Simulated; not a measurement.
# Ag_Sr in SrO: formation energy and charge states

Ag on a Sr site (Ag_Sr) in SrO (Fm3̄m), in a supercell of 54 atoms. The energies are r²SCAN results of an electronic-structure code. Formation energies are given with chemical potentials of the pure elements. For Sr that is the Sr-rich limit. Other conditions shift all charge states alike, by an amount that depends on the compounds of Ag too. Each straight piece belongs to one charge state, whose charge is the slope; dots mark the transition levels.

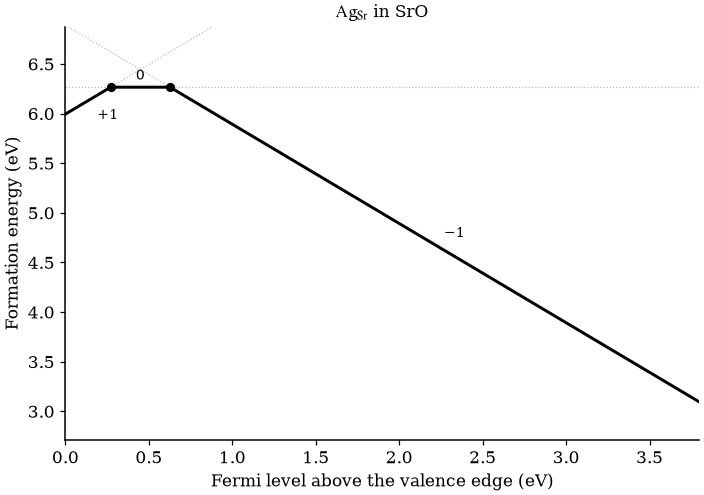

From the valence edge to the conduction edge the lowest charge state goes +1 → 0 → −1. The transition levels are ε(+1/0) = 0.27 eV and ε(0/−1) = 0.63 eV above the valence edge.

| charge state | formation energy at the valence edge (eV) | at the conduction edge (eV) |
| --- | --- | --- |
| +1 | 5.99 | 9.79 |
| 0 | 6.27 | 6.27 |
| −1 | 6.89 | 3.09 |

Charge states from +1 to −1 were run. Charged states carry corrections for the periodic images and the potential's zero, of up to 0.12 eV. The gap is 3.80 eV in r²SCAN, as a rule still less than the measured one. Ag is taken from the pure element. If one of its compounds is more stable under these conditions, the defect costs more, by the same amount in every charge state.

Values given without a source come from calculations.

Measured cost of this study's runs, whether or not they are used above, all on 4 threads of Arm Neoverse V1, shared host:

| run | level | formula | atoms | charge | k-mesh | cutoff | runs | wall time |
| --- | --- | --- | --- | --- | --- | --- | --- | --- |
| relaxation of atoms | r2SCAN | Sr26AgO27 | 54 | -1 | 1×1×1 | 500 eV | 1 | 2.4 min |
| relaxation of atoms | r2SCAN, spin-polarised | Sr26AgO27 | 54 | 0 | 1×1×1 | 500 eV | 1 | 9.6 min |
| relaxation of atoms | r2SCAN | Sr26AgO27 | 54 | +1 | 1×1×1 | 500 eV | 1 | 7.7 min |
| relaxation of atoms | r2SCAN, spin-polarised | Sr26AgO27 | 54 | +1 | 1×1×1 | 500 eV | 1 | 5.3 min |
| SCF | r2SCAN | SrO | 54 | 0 | 1×1×1 | 500 eV | 1 | 19 s |
| SCF and bands | r2SCAN | SrO | 2 | 0 | 9×9×9 | 500 eV | 2 | 1.4 to 1.5 s each |
| SCF, from a saved state | r2SCAN | Sr26AgO27 | 54 | -1 | 2×2×2 | 500 eV | 1 | 2.2 min |
| SCF, from a saved state | r2SCAN, spin-polarised | Sr26AgO27 | 54 | 0 | 2×2×2 | 500 eV | 3 | 5.7 to 8.8 min each |
| SCF and fields at the nuclei, from a saved state | r2SCAN, spin-polarised | Sr26AgO27 | 54 | 0 | 2×2×2 | 500 eV | 1 | 5 min |
| SCF, from a saved state | r2SCAN | Sr26AgO27 | 54 | +1 | 2×2×2 | 500 eV | 1 | 2.4 min |
| SCF and fields at the nuclei, from a saved state | r2SCAN, spin-polarised | Sr26AgO27 | 54 | +1 | 2×2×2 | 500 eV | 1 | 5 min |
| SCF | r2SCAN | SrO | 54 | 0 | 2×2×2 | 500 eV | 1 | 35 s |
| place-levels (post-processing) | r2SCAN | Sr26AgO27 | 54 | 0 | – | – | 1 | 0.54 s |

Each time is that of one step. Some steps read the files of earlier runs, which need not all be listed here.
